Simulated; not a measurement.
# The valence band of LaAuSb as photoemission sees it

Wanted: projected DOS of LaAuSb, weighted into photoemission and X-ray emission spectra, at several levels of theory.

Calculated with an electronic-structure code; DFT, PBE, plane-wave PAW, default files, scalar-relativistic, in the first sound run; inputs show where later runs differ.

## (1) The structure

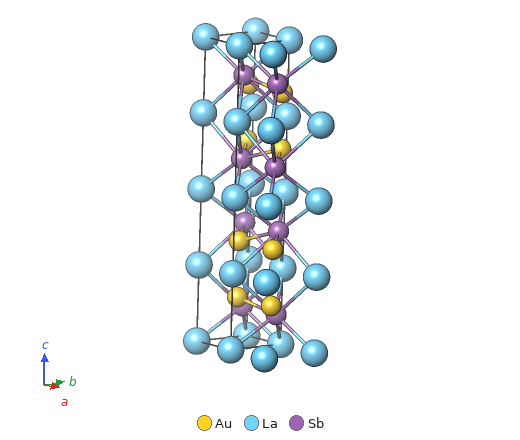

Start, viewed slightly off an axis; gold yellow, lanthanum blue, antimony purple. 2×1×1 cells are drawn. Bonds to atoms that aren't drawn are left out. Some periodic images of atoms are drawn too.

## (2) The base run

First the ground state, then the DOS by atom and shell, which the cross sections turn into spectra. The DOS is taken on a denser mesh than the density.

input.yaml reads:

```yaml
crystal:
  lattice:
    - [4.63839, 0.0, 0.0]
    - [-2.319195, 4.0169635727, 0.0]
    - [0.0, 0.0, 16.83143]
  atoms:
    - { symbol: Au, position: [0.6666666667, 0.3333333333, 0.34258] }
    - { symbol: Au, position: [0.3333333333, 0.6666666667, 0.84258] }
    - { symbol: Au, position: [0.6666666667, 0.3333333333, 0.15742] }
    - { symbol: Au, position: [0.3333333333, 0.6666666667, 0.65742] }
    - { symbol: La, position: [0.0, 0.0, 0.75] }
    - { symbol: La, position: [0.0, 0.0, 0.25] }
    - { symbol: La, position: [0.0, 0.0, 0.5] }
    - { symbol: La, position: [0.0, 0.0, 0.0] }
    - { symbol: Sb, position: [0.6666666667, 0.3333333333, 0.8872] }
    - { symbol: Sb, position: [0.3333333333, 0.6666666667, 0.3872] }
    - { symbol: Sb, position: [0.6666666667, 0.3333333333, 0.6128] }
    - { symbol: Sb, position: [0.3333333333, 0.6666666667, 0.1128] }
kpoints:
  mp_grid: { grid: [12, 12, 2] }
  band_path:
    path:
      - [[0.0, 0.0, 0.0], [0.5, 0.0, 0.0], [0.333333, 0.333333, 0.0], [0.0, 0.0, 0.0], [0.0, 0.0, 0.5], [0.5, 0.0, 0.5], [0.333333, 0.333333, 0.5], [0.0, 0.0, 0.5]]
      - [[0.5, 0.0, 0.5], [0.5, 0.0, 0.0]]
      - [[0.333333, 0.333333, 0.5], [0.333333, 0.333333, 0.0]]
    npoints: 10
scf:
  occupations: { method: fermi_dirac, width: 0.05 }
  n_extra_bands: 28
hamiltonian:
  xc: pbe
  pseudopotentials: { kind: paw }
output:
  forces: true
  stress: true
  dos:
    projected: true
    de: 0.05
    e_range: [-30, 12]
    nscf_kmesh: { grid: [12, 12, 4] }
  fatbands: true
```

Started as:

```
$ dft run input.yaml --threads 4 --pin off --max-ram 8192MiB --backend cpu --events-out ev --progress --plain --runs-dir out
```

Numbers of over 12 decimals in the logs are rounded to 6 here.

What it wrote:

```text
La: projections on atomic orbitals take those of the free atom [Kr 4d10] 4f0 5s2 5p6 5d1 6s2, of charge +0.00 (hamiltonian.pseudopotentials.projection_atoms); the dataset's partial waves leave at most 1.9e-5 of an orbital's norm unspanned inside its sphere
scf.n_extra_bands = 28 over 90 filled bands (N_el = 180.0): the run solves 118 bands
Engine: dft, aarch64-unknown-linux-gnu
Pseudopotentials: kind: paw
Pseudopotential: Au, paw, valence charge 19, recommended cutoff 420 eV (normal), Au.paw
Pseudopotential: La, paw, valence charge 11, recommended cutoff 420 eV (normal), La.paw
Pseudopotential: Sb, paw, valence charge 15, recommended cutoff 420 eV (normal), Sb.paw
Functional definition: PBE
  parameter kappa = 0.804
  parameter beta = 0.066725
  exchange = pbe_x(kappa = kappa, mu = beta*pi^2/3)
  correlation = pbe_c(beta = beta)
Crystal: 12 atoms, lattice volume = 313.607 Å³
Basis set: ecut = 420 eV, 6147 PW (Γ), exchange–correlation on 64×64×240 points (8 copies of the dense FFT grid, shifted against one another)
Bands: 118, of which v1, the nominal top of the filled ones, is band 90 counted from 1 (89 counted from 0)
Symmetry: 24 space group operations
Space group: P63/mmc (ITA 194), of the structure as read, at distance tolerance 6.8e-5 Å
k-points: 38 of 288
Non-local potential: Au, projectors of the file, l = 0: 3, l = 1: 2, l = 2: 2, l = 3: 1
Non-local potential: La, projectors of the file, l = 0: 3, l = 1: 2, l = 2: 2, l = 3: 3
Non-local potential: Sb, projectors of the file, l = 0: 2, l = 1: 2, l = 2: 2, l = 3: 2
PAW form: soft (Blöchl's): semilocal exchange-correlation on the pseudo side does not see the compensation charge
PAW one-centre angular grid: Au, 590 points (default); XC on 64 Gauss nodes
PAW one-centre angular grid: La, 590 points (default); XC on 64 Gauss nodes
PAW one-centre angular grid: Sb, 590 points (default); XC on 64 Gauss nodes
Initial density: superposition of atomic densities (neutral atoms: chi_scale 0, normalization atom), corrected by the library's trained network
Initial wavefunctions: pseudopotential atomic-orbital guess
Functional: x = pbe(κ = 0.804, μ = 0.219515), c = pbe(β = 0.066725)
SCF iter   1: F=—  HF=-103547.313837 eV  |F-HF|=—  |Δ(HF+E_count)|=         —  Δρ=1.84e-3  dr2=1.11e-2  ethr=1.77e-3  ⟨swp⟩=6.7  Hψ=17107  notcnv=0
preconditioner: auto → Resta (q_TF=auto, 2.487 Å⁻¹)  ε∞=6.3  [insulator: Δε(μ)=0.228 eV  Ē_g=9.081 eV  σ=0.050 eV  W_gap=0.81  n_scr=78 (ndim 8)  ℏωp=21.0 eV  f_vac=0.000  D(μ)=0.46/eV (n_scr^D=2)  ε∞_Penn≈6.3]
SCF iter   2: F=—  HF=-103547.315611 eV  |F-HF|=—  |Δ(HF+E_count)|=   1.77e-3  Δρ=9.33e-4  dr2=1.57e-3  ethr=6.18e-6  ⟨swp⟩=3.0  Hψ=12250  notcnv=0  defer=357
SCF iter   3: F=—  HF=-103547.316044 eV  |F-HF|=—  |Δ(HF+E_count)|=   4.32e-4  Δρ=4.67e-4  dr2=4.37e-4  ethr=8.70e-7  ⟨swp⟩=2.7  Hψ=7597  notcnv=0  defer=357
SCF iter   4: F=—  HF=-103547.316313 eV  |F-HF|=—  |Δ(HF+E_count)|=   2.70e-4  Δρ=1.02e-4  dr2=4.02e-5  ethr=2.43e-7  ⟨swp⟩=2.0  Hψ=6819  notcnv=0  defer=357
SCF iter   5: F=—  HF=-103547.316591 eV  |F-HF|=—  |Δ(HF+E_count)|=   2.77e-4  Δρ=3.01e-5  dr2=4.91e-6  ethr=2.23e-8  ⟨swp⟩=2.0  Hψ=7199  notcnv=0  defer=357
SCF iter   6: F=—  HF=-103547.316592 eV  |F-HF|=—  |Δ(HF+E_count)|=   7.44e-7  Δρ=9.77e-6  dr2=4.51e-7  ethr=2.73e-9  ⟨swp⟩=2.0  Hψ=6338  notcnv=0  defer=357
SCF iter   7: F=-103547.316592 eV  HF=-103547.316592 eV  |F-HF|=1.89e-8  |Δ(HF+E_count)|=   1.30e-7  Δρ=2.74e-6  dr2=4.52e-8  ethr=5.56e-11  ⟨swp⟩=10.8  Hψ=22947  notcnv=0
SCF 1 converged in 7 iterations: F = -103547.316592 eV  dr2 = 4.52e-8
  greatest PAW one-centre occupation: 1.000 electrons in one spin orbital (limit 2), on the Au atom at site 3 (counted from 0), in its partial waves of l = 0
NSCF: frozen V_eff on 93 k-points
NSCF: frozen V_eff on 57 k-points
SCF converged after 7 iterations
Free energy (F): -103547.316592 eV
Harris-Foulkes:  -103547.316592 eV  (|F-HF|=1.89e-8)
Internal energy: -103547.311401 eV  (E = F + TS)
E sigma→0 (E₀):  -103547.313997 eV
Entropy (-TS):   -0.005190 eV (-0.433 meV/atom)
Fermi energy:    13.942525 eV
--- Per-component energies (eV) ---
  E_band       = -1900.953653
  E_kinetic    = 4024.711443
  E_local      = -18327.263866  (includes V_loc(G=0)·N_el)
  E_nonlocal   = 2125.174255
  E_hartree    = 8026.945649
  E_xc         = -2031.228718
  E_vxc        = -2087.520641  (∫ρ·V_xc dr)
  E_paw        = -78799.424862  (= ΣΔE_a)
  E_vpaw       = -3689.951627  (= ΣTr[D̂ρ^β])
  E_aug_tail   = 0.005743  (compensation charges beyond the density's cutoff)
  E_ewald      = -18566.231045
  E_smearing   = -0.005190  (= −TS)
  E_closure    = 0.000000  (closes the sum)
  Σ components = -103547.316592   (vs F -103547.316592, Δ=0.00e0)
--- Forces (eV/Å), atoms counted from 1 ---
  atom   1  Au     0.00000000    -0.00000000    -0.09611063
  atom   2  Au    -0.00000000     0.00000000    -0.09611063
  atom   3  Au     0.00000000    -0.00000000     0.09611063
  atom   4  Au     0.00000000     0.00000000     0.09611063
  atom   5  La    -0.00000000     0.00000000     0.00000000
  atom   6  La     0.00000000    -0.00000000     0.00000000
  atom   7  La     0.00000000     0.00000000     0.00000000
  atom   8  La    -0.00000000    -0.00000000     0.00000000
  atom   9  Sb    -0.00000000     0.00000000     0.19923470
  atom  10  Sb    -0.00000000    -0.00000000     0.19923470
  atom  11  Sb    -0.00000000     0.00000000    -0.19923470
  atom  12  Sb     0.00000000    -0.00000000    -0.19923470
  max |Σ_I F_I| component: 8.56e-17 eV/Å
--- Stress (GPa, compression-positive) ---
        3.651053       0.000000       0.000000
        0.000000       3.651053       0.000000
        0.000000       0.000000       2.441987
  P = ⅓ Tr σ = 3.2480 GPa (32.480 kbar)
--- Band table (eV; the first three rows and the last of 38) ---
  k-point 0: bands = [... 86 lower, 13.3810, 13.7171, 13.7355, 13.7547, 13.7547, 14.4774, 14.4774, 14.5348, ... 24 higher]
  k-point 1: bands = [... 86 lower, 13.4417, 13.4417, 13.5260, 13.5260, 14.0764, 14.0764, 14.6743, 14.6743, ... 24 higher]
  k-point 2: bands = [... 86 lower, 13.2050, 13.4563, 13.4963, 13.8481, 14.1098, 14.3225, 14.4770, 14.6349, ... 24 higher]
  k-point 37: bands = [... 86 lower, 12.0132, 12.0132, 13.0564, 13.0564, 14.9640, 14.9640, 14.9888, 14.9888, ... 24 higher]
```

Run time: 4.4 min. Hardware: 4 threads of Arm Neoverse N1, shared host; peak memory 2.1 GiB.

Reading the cycles: dr2 is the Hartree energy of the density residual (eV), the measure of convergence; HF is the Harris–Foulkes estimate of the energy, which meets the free energy F at convergence.

This step gave:

- free energy: -103547.3166 eV
- energy at zero smearing: -103547.3140 eV
- smearing term TS: 0.005190 eV
- Fermi energy: 13.94 eV
- symmetry operations: 24
- pressure: 3.248 GPa
- zero of energy: Fermi level
- share of occupied states in no projected shell: 0.0058 of the occupied states in the window
- DOS at the Fermi level: 0.1846 states/eV/cell

Electronic bands along the path, in eV, zero at the Fermi level; # counts the bands kept:

| point | #35 | #36 | #37 | #38 | #39 | #40 | #41 | #42 |
| --- | --- | --- | --- | --- | --- | --- | --- | --- |
| Γ | -0.57 | -0.23 | -0.21 | -0.19 | -0.19 | 0.53 | 0.53 | 0.59 |
| M | -1.56 | -1.54 | -1.24 | -0.34 | 0.15 | 0.78 | 0.79 | 0.99 |
| K | -1.88 | -1.79 | -0.91 | -0.91 | 0.98 | 1.06 | 1.06 | 1.12 |
| Γ | -0.57 | -0.23 | -0.21 | -0.19 | -0.19 | 0.53 | 0.53 | 0.59 |
| A | -0.51 | -0.51 | -0.42 | -0.42 | 0.13 | 0.13 | 0.73 | 0.73 |
| L | -1.76 | -1.76 | -0.81 | -0.81 | 0.36 | 0.36 | 1.15 | 1.15 |
| H | -1.93 | -1.93 | -0.89 | -0.89 | 1.02 | 1.02 | 1.04 | 1.04 |
| A | -0.51 | -0.51 | -0.42 | -0.42 | 0.13 | 0.13 | 0.73 | 0.73 |
| jump to L | -1.76 | -1.76 | -0.81 | -0.81 | 0.36 | 0.36 | 1.15 | 1.15 |
| M | -1.56 | -1.54 | -1.24 | -0.34 | 0.15 | 0.78 | 0.79 | 0.99 |
| jump to H | -1.93 | -1.93 | -0.89 | -0.89 | 1.02 | 1.02 | 1.04 | 1.04 |
| K | -1.88 | -1.79 | -0.91 | -0.91 | 0.98 | 1.06 | 1.06 | 1.12 |

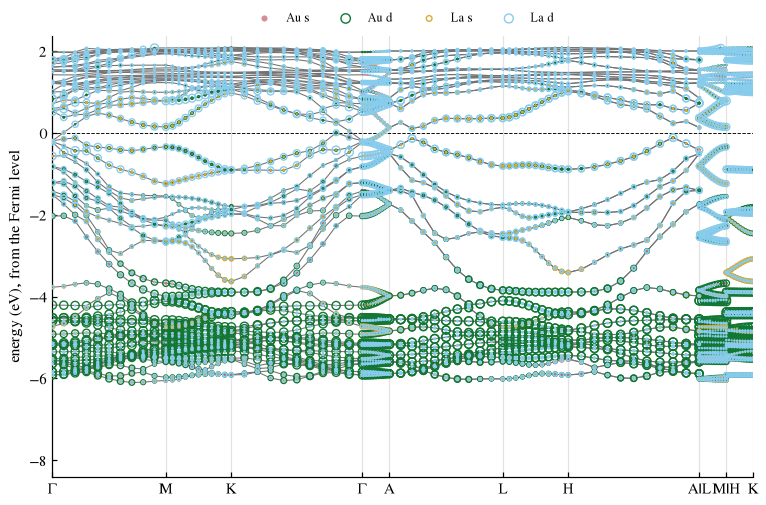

Electronic bands along the path; dots are coloured as in the legend, and their area grows with the weight.

The DOS has structure finer than the step of the table below, so its rows give means over 2 eV, whole bins alone (the curve runs from -30.0 to 1.62 eV). Peaks (eV: height): total -29.0: 400, -16.6: 65.1, 1.3: 68.3; Au 5d -5.0: 32.4, -4.6: 26.0, -4.4: 14.3, -3.9: 8.77; Sb 5p -5.9: 4.70, -5.7: 7.21, -2.0: 7.85, -1.8: 8.66; La 5d -9.9: 3.07, -2.0: 3.50, -0.9: 3.63, 1.0: 7.11; Sb 5s -9.9: 16.3.

* holds the states left over by the projection beside any projected weight of its own, shared among the starred shells. The DOS by E, zero at the Fermi level; means over each step; 7 of 12 lines; values in states/eV/cell:

| E (eV) | total | Au 5d | Sb 5p | La 5d | Sb 5s | Au 6s | La 4f |
| --- | --- | --- | --- | --- | --- | --- | --- |
| -28 | 12.5 | 0.00398 | 1.6e-4 | 0.00587 | 3.9e-5 | 0.00229 | 5.1e-4 |
| -26 | 0 | 0 | 0 | 0 | 0 | 0 | 0 |
| -24 | 0 | 0 | 0 | 0 | 0 | 0 | 0 |
| -22 | 0 | 0 | 0 | 0 | 0 | 0 | 0 |
| -20 | 0 | 0 | 0 | 0 | 0 | 0 | 0 |
| -18 | 4.44 | 0.00484 | 0.0962 | 0.0143 | 0.0427 | 0.0175 | 3.4e-4 |
| -16 | 7.56 | 0.0586 | 0.0875 | 0.0192 | 0.0163 | 0.0709 | 6.0e-4 |
| -14 | 0 | 0 | 0 | 0 | 0 | 0 | 0 |
| -12 | 0 | 0 | 0 | 0 | 0 | 0 | 0 |
| -10 | 4.00 | 0.296 | 0.0177 | 0.370 | 2.63 | 0.261 | 0.0119 |
| -8 | 0 | 0 | 0 | 0 | 0 | 0 | 0 |
| -6 | 13.0 | 9.35 | 1.72 | 0.701 | 0.0433 | 0.785 | 0.0523 |
| -4 | 10.8 | 8.27 | 0.841 | 0.617 | 0.301 | 0.381 | 0.0560 |
| -2 | 8.04 | 1.02 | 4.08 | 1.86 | 0.0874 | 0.226 | 0.199 |
| 0 | 5.69 | 0.320 | 0.743 | 2.75 | 0.116 | 0.297 | 1.02 |

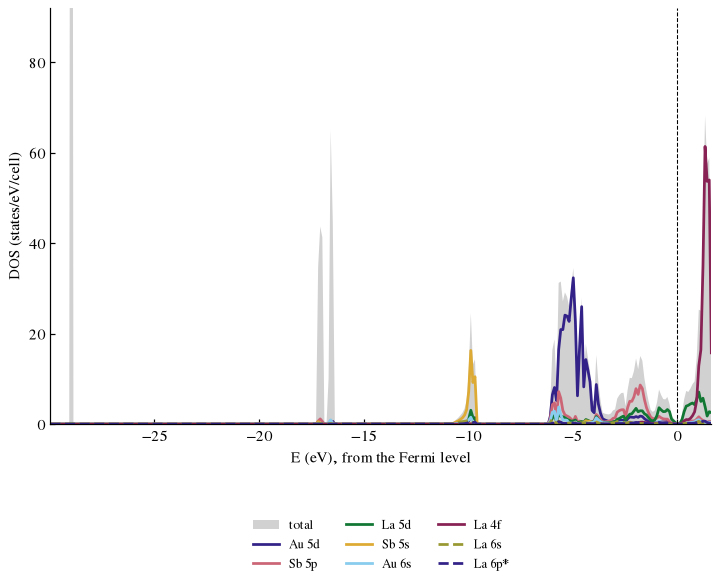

DOS against E. The peaks of deep states run off the scale.

Simulated valence spectra by photon energy, shown to 13 eV, since a deeper line would dwarf them at some energies; the 100 % can be that line's tail at the edge; this run's widths, added to any smearing of the DOS itself: Gaussian 0.2 eV, Lorentzian 0.05 eV plus 0.03 an eV of depth. Intensity against binding energy, zero at the Fermi level; values in % of the maximum within 13 eV:

| binding energy (eV) | 21.2 eV | 60 eV | 1486.7 eV | 8047.8 eV |
| --- | --- | --- | --- | --- |
| 0 | 1.60 | 0.845 | 0.956 | 0.820 |
| 2 | 25.2 | 10.3 | 16.1 | 16.7 |
| 4 | 29.7 | 27.1 | 28.5 | 29.5 |
| 6 | 28.4 | 24.3 | 26.7 | 28.4 |
| 8 | 0.771 | 0.945 | 0.977 | 1.10 |
| 10 | 6.07 | 4.24 | 9.97 | 18.2 |
| 12 | - | 0.576 | 0.621 | 0.782 |

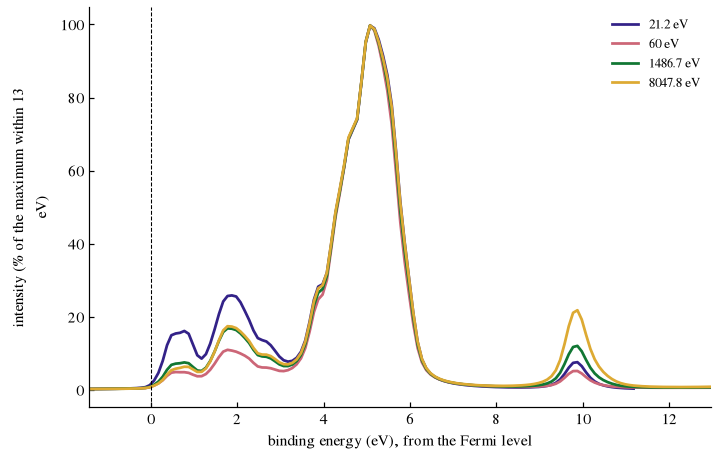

Intensity, plotted against binding energy.

Maxima picked by a test of local sharpness, so broad peaks and shoulders can be missing; peaks within 0.45 eV of a curve's cut are left out. Valence peaks, by row:

| photon energy (eV) | binding energy (eV) | height (% of the maximum within 13 eV) | main shell | its share (%) |
| --- | --- | --- | --- | --- |
| 21.2 | 9.85 | 7.706 | La 5d | 53.84 |
| 21.2 | 5.1 | 100 | Au 5d | 94.89 |
| 21.2 | 1.9 | 25.85 | La 5d | 46.24 |
| 21.2 | 0.8 | 16.19 | La 5d | 75.99 |
| 21.2 | 0.55 | 15.43 | La 5d | 76.63 |
| 60 | 28.95 | 486.2 | Sb 4d | 99.99 |
| 60 | 16.6 | 9.871 | La 5p | 86.37 |
| 60 | 9.85 | 5.261 | Au 5d | 64.3 |
| 60 | 5.1 | 100 | Au 5d | 98.51 |
| 60 | 1.75 | 10.96 | Au 5d | 64.65 |
| 60 | 0.75 | 4.841 | Au 5d | 47.54 |
| 60 | 0.55 | 4.889 | Au 5d | 48.94 |
| 1487 | 28.95 | 200.1 | Sb 4d | 99.95 |
| 1487 | 17 | 39.33 | La 5p | 97.43 |
| 1487 | 16.6 | 40.65 | La 5p | 97.03 |
| 1487 | 9.85 | 12.21 | Sb 5s | 57.89 |
| 1487 | 5.1 | 100 | Au 5d | 97.12 |
| 1487 | 1.8 | 16.88 | Au 5d | 41.83 |
| 1487 | 0.8 | 7.554 | La 5d | 43.35 |
| 8048 | 28.95 | 64.27 | Sb 4d | 99.79 |
| 8048 | 17 | 64.12 | La 5p | 98.27 |
| 8048 | 16.6 | 66.16 | La 5p | 98.04 |
| 8048 | 9.85 | 22.06 | Sb 5s | 76.6 |
| 8048 | 5.1 | 100 | Au 5d | 96.76 |
| 8048 | 1.8 | 17.48 | Sb 5p | 46.36 |
| 8048 | 0.8 | 6.394 | Au 5d | 34.9 |

Shapes are the site's partial DOS without matrix elements, which overweights lines from ligand s bands. Intensity, Au L-beta5 against emission energy less the core level's binding energy, zero at the Fermi level; read off at these points:

| emission energy less the core level's binding energy (eV) | intensity, Au L-beta5 (% of the unpolarised maximum) |
| --- | --- |
| -28.0 | 1.61 |
| -26.0 | 1.91 |
| -24.0 | 2.32 |
| -22.0 | 2.90 |
| -20.0 | 3.75 |
| -18.0 | 5.04 |
| -16.0 | 6.90 |
| -14.0 | 9.82 |
| -12.0 | 15.4 |
| -10.0 | 26.3 |
| -8.0 | 49.2 |
| -6.0 | 89.4 |
| -5.0 | 99.9 |
| -4.0 | 91.8 |
| -2.0 | 54.4 |
| 0.0 | 29.2 |

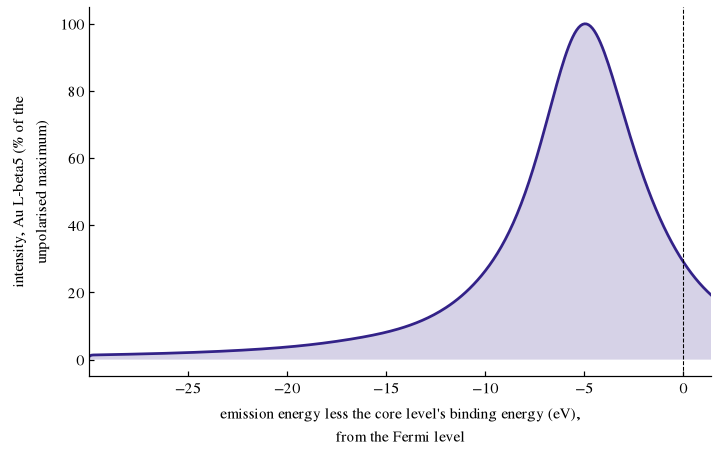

Intensity, Au L-beta5, plotted against emission energy less the core level's binding energy.

Sums over each group's atoms; left-over states aren't shared out by site. Site centres, by row:

| group | element | shell | occupied states | centre of occupied part (eV) | centre up to the window's top (eV) |
| --- | --- | --- | --- | --- | --- |
| Au1 | Au | 6s | 3.743 | -5.747 | -4.731 |
| Au1 | Au | 5d | 38.35 | -4.904 | -4.823 |
| La5 | La | 6s | 1.105 | -5.545 | -4.809 |
| La5 | La | 5p | 11.49 | -16.55 | -16.55 |
| La5 | La | 5d | 4.869 | -3.216 | -1.962 |
| La5 | La | 4f | 0.4192 | -2.927 | 0.5426 |
| La7 | La | 6s | 0.9792 | -6.341 | -5.221 |
| La7 | La | 5p | 11.58 | -17.06 | -17.06 |
| La7 | La | 5d | 4.482 | -3.303 | -1.335 |
| La7 | La | 4f | 0.4275 | -2.249 | 1.278 |
| Sb9 | Sb | 5s | 6.285 | -9.145 | -8.662 |
| Sb9 | Sb | 5p | 14.54 | -3.403 | -3.085 |
| Sb9 | Sb | 4d | 39.98 | -28.95 | -28.95 |

Window up to 1.6 eV. Shell moments, by row:

| element | shell | occupied states an atom | centre of occupied part (eV) | rms width of occupied part (eV) | centre up to the window's top (eV) | rms width up to the window's top (eV) |
| --- | --- | --- | --- | --- | --- | --- |
| Au | 6s | 0.9356 | -5.747 | 3.651 | -4.731 | 4.139 |
| Au | 6p* | 0.1263 | -2.527 | 2.504 | -0.8501 | 2.568 |
| Au | 5d | 9.587 | -4.904 | 1.385 | -4.823 | 1.535 |
| La | 6s | 0.5211 | -5.919 | 3.838 | -5.007 | 4.269 |
| La | 5p | 5.766 | -16.81 | 0.3065 | -16.81 | 0.3065 |
| La | 6p* | 0.3112 | -4.407 | 3.147 | -2.932 | 3.627 |
| La | 5d | 2.338 | -3.258 | 3.068 | -1.619 | 3.156 |
| La | 4f | 0.2117 | -2.584 | 2.459 | 1.208 | 0.8325 |
| Sb | 5s | 1.571 | -9.145 | 2.47 | -8.662 | 3.229 |
| Sb | 5p | 3.635 | -3.403 | 2.771 | -3.085 | 2.898 |
| Sb | 4d | 9.994 | -28.95 | 0.6247 | -28.95 | 0.7791 |

The spectra weight each projected shell by its atomic cross section (Dirac–Hartree–Slater) and angular factor, for unpolarised light with the analyser at 45° from the beam. Broadening, on top of any smearing of the DOS itself: a Gaussian of 0.2 eV and a Lorentzian of 0.05 eV plus 0.03 times the binding energy (full widths), Fermi edge at 20 K. Curves are cut 10 eV under the photon energy, above any shell that the free atom's threshold puts out of reach, or at the lower edge of the window: 11.2 eV at 21.2 eV, 30 eV at 60 eV, 30 eV at 1486.7 eV and 30 eV at 8047.8 eV. A star in tables and legends marks shells that hold the states left over by the projection (0.6 % of the filled ones), a stand-in for orbitals that the files don't project on. Dipole terms alone, which is rough above 3 keV; no background, satellites or final-state effects.

How the area divides among the shells (%):

| shell | 21.2 eV | 60 eV | 1486.7 eV | 8047.8 eV |
| --- | --- | --- | --- | --- |
| Au 5d | 74.5 | 20.3 | 31.8 | 42.0 |
| La 5p | 0.0 | 1.6 | 11.4 | 24.9 |
| La 5d | 18.3 | 0.4 | 2.0 | 1.2 |
| Sb 5s | 0.1 | 0.1 | 1.4 | 4.4 |
| Sb 5p | 6.7 | 0.3 | 2.3 | 4.3 |
| Sb 4d | 0.0 | 76.8 | 50.3 | 21.4 |

At this lattice the functional leaves a pressure of 3.2 GPa, which widens the bands against the functional's own equilibrium. At the Fermi level the DOS is 0.18 states/eV a cell, a small value.

(Part 1 of 3 ends here.)

[Logs are printed without paths, hosts, clocks, repeated set-up lines and the standing remarks that a program may print on its own settings, such as how far it seeks lower states.]

[Hosts, paths, dates, database ids (printed as entryN), source tags and the programs' standing remarks are cut or masked in the printed files.]

[Maps of the electrostatic potential energy from the program leave out the sawtooth potential of an applied field or a dipole correction, so their vacuum need not be flat; work functions include it.]

[Peak lists hold at most the 14 tallest peaks of each spectrum; further lines can be left out.]
